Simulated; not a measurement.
# How GaCo reflects light

GaCo in the cubic space group Pm3̄m; a = 2.878 Å. The program computed the response with PBE and spin–orbit coupling, from independent transitions between the bands, on a mesh of 12 × 12 × 12 k-points. The carriers enter as a Drude term with a damping of 0.03 eV, which is set by hand.

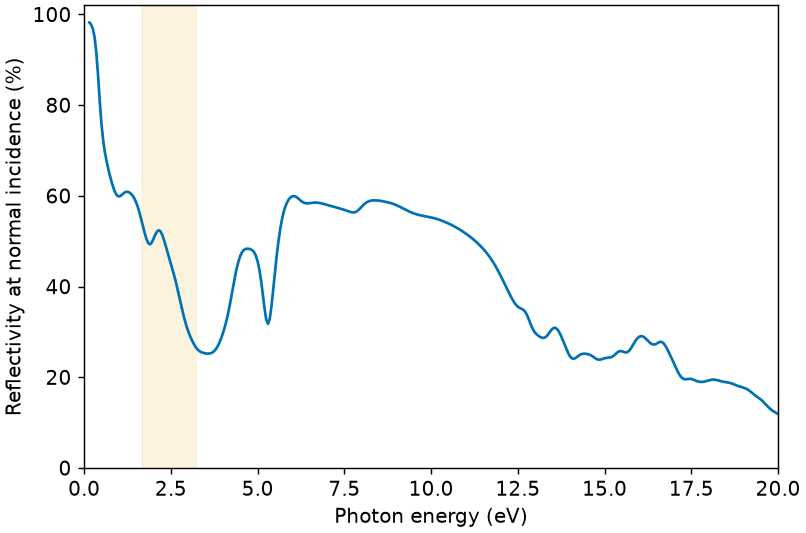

At 0.5 eV the metal reflects 76 % of the light. Within the visible range (shaded) the value runs between 26 and 55 %. The carriers alone would have a plasma energy of 4.1 eV; transitions between bands shape the curve as well.

Local fields are left out.

Run time: 46 s on 4 threads of Intel Xeon Platinum 8488C (Sapphire Rapids), shared host (SCF and optical response, PBE, spin-orbit, GaCo, 2 atoms, k-mesh 10×10×10, cutoff 420 eV, dense mesh 12×12×12).
